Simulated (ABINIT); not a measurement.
**GaP (F-43m): G0W0 in ABINIT against the wavefunction cutoff in GW**

How does the gap of GaP (F-43m) converge in the wavefunction cutoff in GW?

Main program and level: ABINIT 10.8.3; PBE and many-body steps on it, plane waves.

### Step 1. Set-up

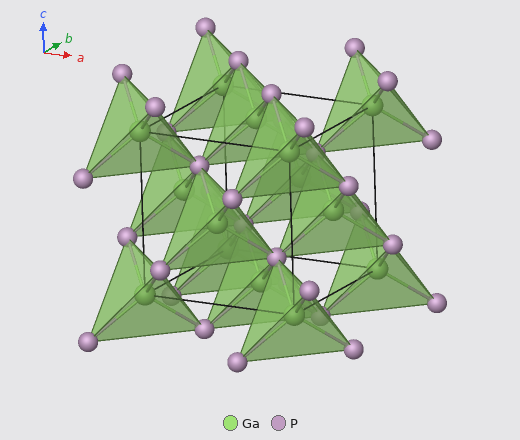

Start, viewed slightly off an axis; gallium green, phosphorus pink. This picture shows the conventional cell, with its axes. Some periodic images of atoms are drawn too.

The cell and positions come from the Crystallography Open Database and are kept as given unless a step says otherwise.

### Step 2. Screening, 4×4×4 mesh, 74 bands, screening to 163.3 eV

This step: ABINIT 10.8.3; RPA screening on PBE, plane waves, norm-conserving pseudopotentials.

The RPA dielectric matrix is built and inverted for each q.

run.abi

```
acell 3*1.0 Angstrom
rprim 
  0.000000000000 2.725250000000 2.725250000000
  2.725250000000 0.000000000000 2.725250000000
  2.725250000000 2.725250000000 0.000000000000
ntypat 2
znucl 31 15
natom 2
typat 1 2
xred 
  0.000000000000 0.000000000000 0.000000000000
  0.250000000000 0.250000000000 0.250000000000
pp_dirpath "pseudos"
pseudos "Ga.upf, P.upf"
ecut 36
ngkpt 4 4 4
nshiftk 1
shiftk 0 0 0
kptopt 1
chksymbreak 0
istwfk *1
occopt 1
irdwfk 1
optdriver 3
nband 74
ecuteps 6
inclvkb 2
awtr 1
symchi 1
ecutwfn 10.8
indata_prefix "in"
outdata_prefix "out"
tmpdata_prefix "tmp"
```

Command:

```
> OMP_NUM_THREADS=1 mpirun -n 8 abinit run.abi > log
```

What it wrote:

```text
.Version 10.8.3 of ABINIT. v10.8.2 released Aug 2026.

 Symmetries : space group F-4 3 m (#216); Bravais cF (face-center cubic)
[... echo of the input left out ...]
== DATASET  1 ==================================================================
-   mpi_nproc: 8, omp_nthreads: 1 (-1 if OMP is not activated)

--- !DatasetInfo
iteration_state: {dtset: 1, }
dimensions: {natom: 2, nkpt: 8, mband: 74, nsppol: 1, nspinor: 1, nspden: 1, mpw: 477, }
cutoff_energies: {ecut:  10.8, pawecutdg:  -1.0, }
electrons: {nelect:   1.80000000E+01, charge:   0.00000000E+00, occopt:   1.00000000E+00, tsmear:   1.00000000E-02, }

 SCREENING: Calculation of the susceptibility and dielectric matrices

 Based on a program developped by R.W. Godby, V. Olevano, G. Onida, and L. Reining.
 Incorporated in ABINIT by V. Olevano, G.-M. Rignanese, and M. Torrent.
.Using double precision arithmetic ; gwpc =  8

[... cell and pseudopotentials left out ...]
--------------------------------------------------------------------------------

 ==== K-mesh for the wavefunctions ====
 Number of points in the irreducible wedge :     8
[... list of points left out ...]
 Together with 24 symmetry operations and time-reversal symmetry
 yields    64 points in the full Brillouin Zone.

 ==== Q-mesh for the screening function ====
 Number of points in the irreducible wedge :     8
[... list of points left out ...]
 Together with 24 symmetry operations and time-reversal symmetry
 yields    64 points in the full Brillouin Zone.

 setmesh: FFT mesh size selected  =    20x   20x   20
          total number of points  =         8000

 vcoul_init : cutoff-mode = AUXILIARY_FUNCTION
 q-points for optical limit:   1
     1)      0.000010    0.000020    0.000030

- screening: taking advantage of time-reversal symmetry
- Maximum band index for partially occupied states nbvw = 9
- Remaining bands to be divided among processors   nbcw = 65
- Number of bands treated by each node ~8

 Number of electrons calculated from density =   16.6185; Expected =   18.0000
 average of density, n =  0.060834
 r_s =    1.5773
 omega_plasma =   23.7919 [eV]

 calculating chi0 at frequencies [eV] :
  1    0.000000E+00    0.000000E+00
  2    0.000000E+00    2.379187E+01

--------------------------------------------------------------------------------
  q-point number  1        q = ( 0.000000, 0.000000, 0.000000) [r.l.u.]
--------------------------------------------------------------------------------
[... chi0 elements left out ...]
 For q-point:  0.000010 0.000020 0.000030
  dielectric constant =  18.1981
  dielectric constant without local fields =  19.7679

  Average fulfillment of the sum rule on Im[epsilon] for q-point    1 :     59.05  [%]
[... wings left out ...]
  q-point number  2        q = ( 0.250000, 0.000000, 0.000000) [r.l.u.]
--------------------------------------------------------------------------------
[... chi0 elements left out ...]
  Average fulfillment of the sum rule on Im[epsilon] for q-point    2 :    109.15  [%]

 [... 6 further q-points ...]
```

The job ended after 3.7 s (8 MPI ranks of Intel Xeon Platinum 8488C (Sapphire Rapids), shared host; peak memory 0.67 GiB; 28 s of CPU time).

Numbers from this step:

```yaml
eps_infinity_with_local_fields_on_this_mesh_along_the_program_s_q_direction: 18.20
the_same_without_local_fields: 19.77
plasma_frequency: 23.79 eV
plane_waves_in_the_screening_matrix: 181
```

Local fields lower ε∞ by 8 %. On a Γ-centred mesh this coarse the value itself is usually too large, while a short band sum pulls it down.

### Step 3. 10.8 Ha

This step: G0W0 on PBE, plane waves, norm-conserving pseudopotentials.

run.abi, as its differences from that of step 2:

```diff
@@ -23,8 +23,17 @@
 irdwfk 1
-optdriver 3
+optdriver 4
 nband 74
+gwcalctyp 0
+ecutsigx 10.8
+symsigma 1
+nkptgw 2
+kptgw 
+  0.0000000000 0.0000000000 0.0000000000
+  0.5000000000 0.5000000000 0.0000000000
+bdgw 
+  7 13
+  8 11
 ecuteps 6
-inclvkb 2
-awtr 1
-symchi 1
+irdscr 1
+ppmodel 1
 ecutwfn 10.8
```

What it wrote:

```text
.Version 10.8.3 of ABINIT. v10.8.2 released Aug 2026.

 Symmetries : space group F-4 3 m (#216); Bravais cF (face-center cubic)
[... echo of the input left out ...]
== DATASET  1 ==================================================================
-   mpi_nproc: 8, omp_nthreads: 1 (-1 if OMP is not activated)

--- !DatasetInfo
iteration_state: {dtset: 1, }
dimensions: {natom: 2, nkpt: 8, mband: 74, nsppol: 1, nspinor: 1, nspden: 1, mpw: 477, }
cutoff_energies: {ecut:  10.8, pawecutdg:  -1.0, }
electrons: {nelect:   1.80000000E+01, charge:   0.00000000E+00, occopt:   1.00000000E+00, tsmear:   1.00000000E-02, }

 SIGMA: Calculation of the GW corrections

 Based on a program developped by R.W. Godby, V. Olevano, G. Onida, and L. Reining.
 Incorporated in ABINIT by V. Olevano, G.-M. Rignanese, and M. Torrent.
.Using double precision arithmetic ; gwpc =  8

[... cell and pseudopotentials left out ...]
--------------------------------------------------------------------------------

 ==== K-mesh for the wavefunctions ====
 Number of points in the irreducible wedge :     8
[... list of points left out ...]
 Together with 24 symmetry operations and time-reversal symmetry
 yields    64 points in the full Brillouin Zone.

 ==== Q-mesh for screening function ====
 Number of points in the irreducible wedge :     8
[... list of points left out ...]
 Together with 24 symmetry operations and time-reversal symmetry
 yields    64 points in the full Brillouin Zone.

 vcoul_init : cutoff-mode = AUXILIARY_FUNCTION
 q-points for optical limit:   1
     1)      0.000010    0.000020    0.000030
 setmesh: FFT mesh size selected  =    24x   24x   24
          total number of points  =        13824

 Number of electrons calculated from density =   16.6185; Expected =   18.0000
 average of density, n =  0.060834
 r_s =    1.5773
 omega_plasma =   23.7919 [eV]

 === KS Band Gaps ===
  >>>> For spin  1
   Minimum direct gap =   1.8169 [eV], located at k-point      :   0.0000  0.0000  0.0000
   Fundamental gap    =   1.6526 [eV], Top of valence bands at :   0.0000  0.0000  0.0000
                                       Bottom of conduction at :   0.5000  0.5000  0.0000
 SIGMA fundamental parameters:
 PLASMON POLE MODEL  1
 number of plane-waves for SigmaX                  459
 number of plane-waves for SigmaC and W            181
 number of plane-waves for wavefunctions           459
 number of bands                                    74
 number of independent spin polarizations            1
 number of spinorial components                      1
 number of k-points in IBZ                           8
 number of q-points in IBZ                           8
 number of symmetry operations                      24
 number of k-points in BZ                           64
 number of q-points in BZ                           64
 number of frequencies for dSigma/dE                 9
 frequency step for dSigma/dE [eV]                0.25
 number of omega for Sigma on real axis              0
 max omega for Sigma on real axis  [eV]           0.00
 zcut for avoiding poles [eV]                     0.10

 EPSILON^-1 parameters (SCR file):
 dimension of the eps^-1 matrix on file            181
 dimension of the eps^-1 matrix used               181
 number of plane-waves for wavefunctions           459
 number of bands                                    74
 number of q-points in IBZ                           8
 number of frequencies                               2
 number of real frequencies                          1
 number of imag frequencies                          1

 matrix elements of self-energy operator (all in [eV])

 Perturbative Calculation

--- !SelfEnergy_ee
iteration_state: {dtset: 1, }
kpoint     : [   0.000,    0.000,    0.000, ]
spin       : 1
KS_gap     :    1.817
QP_gap     :    2.482
Delta_QP_KS:    0.666
data: !SigmaeeData |
     Band     E0 <VxcDFT>   SigX SigC(E0)      Z dSigC/dE  Sig(E)    E-E0       E
        7   4.357 -12.436 -14.174   1.318   0.784  -0.275 -12.765  -0.330   4.028
        8   4.357 -12.436 -14.174   1.318   0.784  -0.275 -12.765  -0.330   4.028
        9   4.357 -12.436 -14.174   1.318   0.784  -0.275 -12.765  -0.330   4.028
       10   6.174 -12.631  -8.016  -4.189   0.789  -0.267 -12.295   0.336   6.510
       11   8.244 -11.022  -6.770  -4.021   0.796  -0.256 -10.839   0.184   8.428
       12   8.244 -11.022  -6.770  -4.021   0.796  -0.256 -10.839   0.184   8.428
       13   8.244 -11.022  -6.770  -4.021   0.796  -0.256 -10.839   0.184   8.428

--- !SelfEnergy_ee
iteration_state: {dtset: 1, }
kpoint     : [   0.500,    0.500,    0.000, ]
spin       : 1
KS_gap     :    4.335
QP_gap     :    5.149
Delta_QP_KS:    0.813
data: !SigmaeeData |
     Band     E0 <VxcDFT>   SigX SigC(E0)      Z dSigC/dE  Sig(E)    E-E0       E
        8   1.674 -11.562 -14.606   2.231   0.773  -0.294 -12.190  -0.629   1.046
        9   1.674 -11.562 -14.606   2.231   0.773  -0.294 -12.190  -0.629   1.046
       10   6.010  -9.192  -5.191  -3.773   0.810  -0.234  -9.007   0.185   6.194
       11   6.179 -10.425  -6.161  -3.879   0.803  -0.245 -10.116   0.309   6.488

== END DATASET(S) ==============================================================
================================================================================

 -outvars: echo values of variables after computation  --------
           etotal      0.0000000000E+00
            nband          74
             nkpt           8
          spgroup         216
 [... the other variables as echoed above ...]

 Calculation completed.
```

Elapsed: 3.4 s, on 8 MPI ranks; peak memory 0.73 GiB; 26 s of CPU time.

Numbers from this step:

```yaml
g0w0_gap_on_the_points_computed: 2.166 eV
starting_gap_on_the_mesh: 1.653 eV
k_of_the_valence_top: 0, 0, 0
k_of_the_conduction_bottom: 0.5, 0.5, 0
z_at_the_valence_top: 0.784
z_at_the_conduction_bottom: 0.81
least_direct_g0w0_gap_on_the_computed_points: 2.482 eV
```

### Step 4. Screening, 4×4×4 mesh, 74 bands, screening to 163.3 eV

This step: RPA screening on PBE, plane waves, norm-conserving pseudopotentials.

run.abi, as its differences from that of step 3:

```diff
@@ -23,18 +23,9 @@
 irdwfk 1
-optdriver 4
+optdriver 3
 nband 74
-gwcalctyp 0
-ecutsigx 10.8
-symsigma 1
-nkptgw 2
-kptgw 
-  0.0000000000 0.0000000000 0.0000000000
-  0.5000000000 0.5000000000 0.0000000000
-bdgw 
-  7 13
-  8 11
 ecuteps 6
-irdscr 1
-ppmodel 1
-ecutwfn 10.8
+inclvkb 2
+awtr 1
+symchi 1
+ecutwfn 18
 indata_prefix "in"
```

What it wrote:

```text
.Version 10.8.3 of ABINIT. v10.8.2 released Aug 2026.

 Symmetries : space group F-4 3 m (#216); Bravais cF (face-center cubic)
[... echo of the input left out ...]
== DATASET  1 ==================================================================
-   mpi_nproc: 8, omp_nthreads: 1 (-1 if OMP is not activated)

--- !DatasetInfo
iteration_state: {dtset: 1, }
dimensions: {natom: 2, nkpt: 8, mband: 74, nsppol: 1, nspinor: 1, nspden: 1, mpw: 1008, }
cutoff_energies: {ecut:  18.0, pawecutdg:  -1.0, }
electrons: {nelect:   1.80000000E+01, charge:   0.00000000E+00, occopt:   1.00000000E+00, tsmear:   1.00000000E-02, }

 SCREENING: Calculation of the susceptibility and dielectric matrices

 Based on a program developped by R.W. Godby, V. Olevano, G. Onida, and L. Reining.
 Incorporated in ABINIT by V. Olevano, G.-M. Rignanese, and M. Torrent.
.Using double precision arithmetic ; gwpc =  8

[... cell and pseudopotentials left out ...]
--------------------------------------------------------------------------------

 ==== K-mesh for the wavefunctions ====
 Number of points in the irreducible wedge :     8
[... list of points left out ...]
 Together with 24 symmetry operations and time-reversal symmetry
 yields    64 points in the full Brillouin Zone.

 ==== Q-mesh for the screening function ====
 Number of points in the irreducible wedge :     8
[... list of points left out ...]
 Together with 24 symmetry operations and time-reversal symmetry
 yields    64 points in the full Brillouin Zone.

 setmesh: FFT mesh size selected  =    24x   24x   24
          total number of points  =        13824

 vcoul_init : cutoff-mode = AUXILIARY_FUNCTION
 q-points for optical limit:   1
     1)      0.000010    0.000020    0.000030

- screening: taking advantage of time-reversal symmetry
- Maximum band index for partially occupied states nbvw = 9
- Remaining bands to be divided among processors   nbcw = 65
- Number of bands treated by each node ~8

 Number of electrons calculated from density =   17.8520; Expected =   18.0000
 average of density, n =  0.065349
 r_s =    1.5401
 omega_plasma =   24.6590 [eV]

 calculating chi0 at frequencies [eV] :
  1    0.000000E+00    0.000000E+00
  2    0.000000E+00    2.465904E+01

--------------------------------------------------------------------------------
  q-point number  1        q = ( 0.000000, 0.000000, 0.000000) [r.l.u.]
--------------------------------------------------------------------------------
[... chi0 elements left out ...]
 For q-point:  0.000010 0.000020 0.000030
  dielectric constant =  18.1685
  dielectric constant without local fields =  19.7314

  Average fulfillment of the sum rule on Im[epsilon] for q-point    1 :     55.45  [%]
[... wings left out ...]
  q-point number  2        q = ( 0.250000, 0.000000, 0.000000) [r.l.u.]
--------------------------------------------------------------------------------
[... chi0 elements left out ...]
  Average fulfillment of the sum rule on Im[epsilon] for q-point    2 :     69.07  [%]

 [... 6 further q-points ...]
```

Elapsed: 6.3 s, on 8 MPI ranks; peak memory 0.81 GiB; 48 s of CPU time.

This step gave:

| Item | Value |
| --- | --- |
| ε∞ with local fields, on this mesh, along the program's q direction | 18.17 |
| the same without local fields | 19.73 |
| plasma frequency | 24.66 eV |
| plane waves in the screening matrix | 181 |

### Step 5. 18 Ha

The self-energy is evaluated for the states that the input lists, and the levels follow from it, in one-shot runs by the linearised quasiparticle equation.

This step: G0W0 on PBE, plane waves, norm-conserving pseudopotentials.

run.abi, as its differences from that of step 4:

```diff
@@ -23,8 +23,17 @@
 irdwfk 1
-optdriver 3
+optdriver 4
 nband 74
+gwcalctyp 0
+ecutsigx 18
+symsigma 1
+nkptgw 2
+kptgw 
+  0.0000000000 0.0000000000 0.0000000000
+  0.5000000000 0.5000000000 0.0000000000
+bdgw 
+  7 13
+  8 11
 ecuteps 6
-inclvkb 2
-awtr 1
-symchi 1
+irdscr 1
+ppmodel 1
 ecutwfn 18
```

What it wrote:

```text
.Version 10.8.3 of ABINIT. v10.8.2 released Aug 2026.

 Symmetries : space group F-4 3 m (#216); Bravais cF (face-center cubic)
[... echo of the input left out ...]
== DATASET  1 ==================================================================
-   mpi_nproc: 8, omp_nthreads: 1 (-1 if OMP is not activated)

--- !DatasetInfo
iteration_state: {dtset: 1, }
dimensions: {natom: 2, nkpt: 8, mband: 74, nsppol: 1, nspinor: 1, nspden: 1, mpw: 1008, }
cutoff_energies: {ecut:  18.0, pawecutdg:  -1.0, }
electrons: {nelect:   1.80000000E+01, charge:   0.00000000E+00, occopt:   1.00000000E+00, tsmear:   1.00000000E-02, }

 SIGMA: Calculation of the GW corrections

 Based on a program developped by R.W. Godby, V. Olevano, G. Onida, and L. Reining.
 Incorporated in ABINIT by V. Olevano, G.-M. Rignanese, and M. Torrent.
.Using double precision arithmetic ; gwpc =  8

[... cell and pseudopotentials left out ...]
--------------------------------------------------------------------------------

 ==== K-mesh for the wavefunctions ====
 Number of points in the irreducible wedge :     8
[... list of points left out ...]
 Together with 24 symmetry operations and time-reversal symmetry
 yields    64 points in the full Brillouin Zone.

 ==== Q-mesh for screening function ====
 Number of points in the irreducible wedge :     8
[... list of points left out ...]
 Together with 24 symmetry operations and time-reversal symmetry
 yields    64 points in the full Brillouin Zone.

 vcoul_init : cutoff-mode = AUXILIARY_FUNCTION
 q-points for optical limit:   1
     1)      0.000010    0.000020    0.000030
 setmesh: FFT mesh size selected  =    27x   27x   27
          total number of points  =        19683

 Number of electrons calculated from density =   17.8520; Expected =   18.0000
[...]
number of omega for Sigma on real axis              0
 max omega for Sigma on real axis  [eV]           0.00
 zcut for avoiding poles [eV]                     0.10

 EPSILON^-1 parameters (SCR file):
 dimension of the eps^-1 matrix on file            181
 dimension of the eps^-1 matrix used               181
 number of plane-waves for wavefunctions           965
 number of bands                                    74
 number of q-points in IBZ                           8
 number of frequencies                               2
 number of real frequencies                          1
 number of imag frequencies                          1

 matrix elements of self-energy operator (all in [eV])

 Perturbative Calculation

--- !SelfEnergy_ee
iteration_state: {dtset: 1, }
kpoint     : [   0.000,    0.000,    0.000, ]
spin       : 1
KS_gap     :    1.817
QP_gap     :    2.328
Delta_QP_KS:    0.511
data: !SigmaeeData |
     Band     E0 <VxcDFT>   SigX SigC(E0)      Z dSigC/dE  Sig(E)    E-E0       E
        7   4.357 -12.762 -14.523   1.327   0.782  -0.280 -13.101  -0.339   4.018
        8   4.357 -12.762 -14.523   1.327   0.782  -0.280 -13.101  -0.339   4.018
        9   4.357 -12.762 -14.523   1.327   0.782  -0.280 -13.101  -0.339   4.018
[...]
--- !SelfEnergy_ee
iteration_state: {dtset: 1, }
kpoint     : [   0.500,    0.500,    0.000, ]
spin       : 1
KS_gap     :    4.335
QP_gap     :    5.145
Delta_QP_KS:    0.810
data: !SigmaeeData |
     Band     E0 <VxcDFT>   SigX SigC(E0)      Z dSigC/dE  Sig(E)    E-E0       E
[...]
10   6.010  -9.318  -5.409  -3.784   0.807  -0.239  -9.218   0.100   6.110
       11   6.179 -10.473  -6.316  -3.877   0.801  -0.249 -10.249   0.224   6.404

== END DATASET(S) ==============================================================
================================================================================

 -outvars: echo values of variables after computation  --------
           etotal      0.0000000000E+00
            nband          74
             nkpt           8
          spgroup         216
 [... the other variables as echoed above ...]

 Calculation completed.
```

Run time: 3.6 s. Hardware: 8 MPI ranks; peak memory 0.84 GiB; 27 s of CPU time.

This step gave:

```yaml
g0w0_gap_on_the_points_computed: 2.092 eV
starting_gap_on_the_mesh: 1.653 eV
k_of_the_valence_top: 0, 0, 0
k_of_the_conduction_bottom: 0.5, 0.5, 0
z_at_the_valence_top: 0.782
z_at_the_conduction_bottom: 0.807
least_direct_g0w0_gap_on_the_computed_points: 2.328 eV
```

The gap on the mesh goes from 1.65 eV to 2.09 eV, a correction of +0.44 eV.

(Part 1 of 2 ends here.)

[Paths, hosts, dates, memory and timing lines, banners, echoed tables and standing remarks are left out of the program output.]

[Logs are printed without paths, hosts, clocks, repeated set-up lines and the standing remarks that a program may print on its own settings, such as how far it seeks lower states.]

[Runs of the session that timed out or met a known fault of the program may be left out.]

[Hosts, paths, dates, database ids (printed as entryN), source tags and the programs' standing remarks are cut or masked in the printed files.]

[G0W0 gaps are taken among the corrected bands and points alone; a level outside them can change the order at an edge.]

[Where the unnamed code stands beside ABINIT at settings called matched, ABINIT's density can come from a denser mesh and the files from another edition; pairs whose starting gaps differed by over 0.03 eV were left out, so agreement reads better than it is.]
